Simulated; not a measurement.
# Zone-centre vibrations of CaSiO₃

CaSiO₃ (space group Pm3̄m, No. 221), with a = 3.529 Å. Zone-centre modes computed with LDA by linear response. Each line is drawn with a width of 12 cm⁻¹, chosen for the plot; the lines are those of transverse modes, and the longitudinal ones of polar modes lie higher.

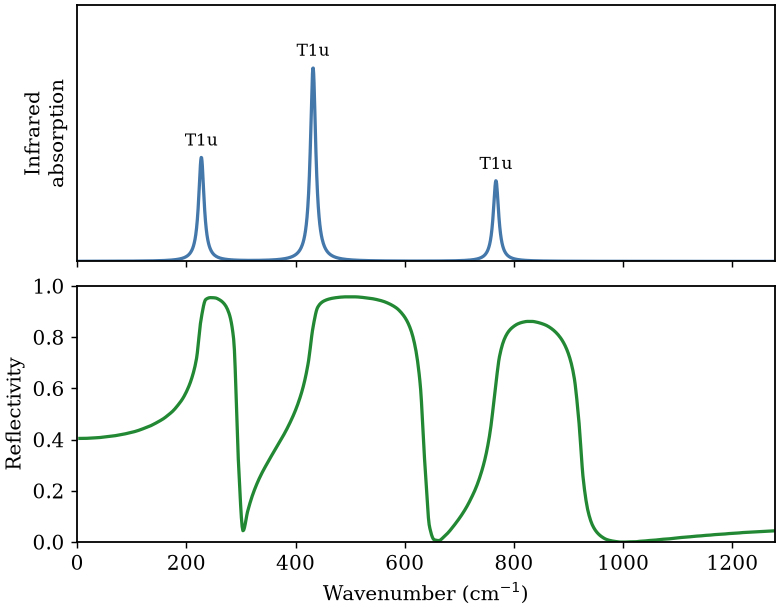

The primitive cell has five atoms, so there are 12 optical modes at the zone centre; they fall on four frequencies. In the infrared spectrum the T1u mode at 432.1 cm⁻¹ is the strongest. The crystal has a centre of inversion, so no mode shows in both spectra. The mode at 347 cm⁻¹ has next to no strength in either spectrum. The vibrations raise the dielectric constant from 3.78 (electrons alone) to 20.2. More than 80 % of the light is reflected from about 225 to 285 cm⁻¹, from about 430 to 615 cm⁻¹ and from about 785 to 885 cm⁻¹: reststrahlen bands. The reflectivity treats each mode as an oscillator whose damping is assumed to be 2 % of its frequency.

| frequency (cm⁻¹) | modes | symmetry | infrared (strongest = 100) |
| --- | --- | --- | --- |
| 227.5 | 3 | T1u | 54 |
| 347.2 | 3 | T2u | 0 |
| 432.1 | 3 | T1u | 100 |
| 767.1 | 3 | T1u | 42 |

The run says nothing on whether this crystal structure is the stable one.

Run time: 2.3 min on 4 threads of Arm Neoverse V1, shared host (DFPT phonons and Raman tensors, LDA, CaSiO3, 5 atoms, k-mesh 6×6×6, cutoff 1142.9 eV).
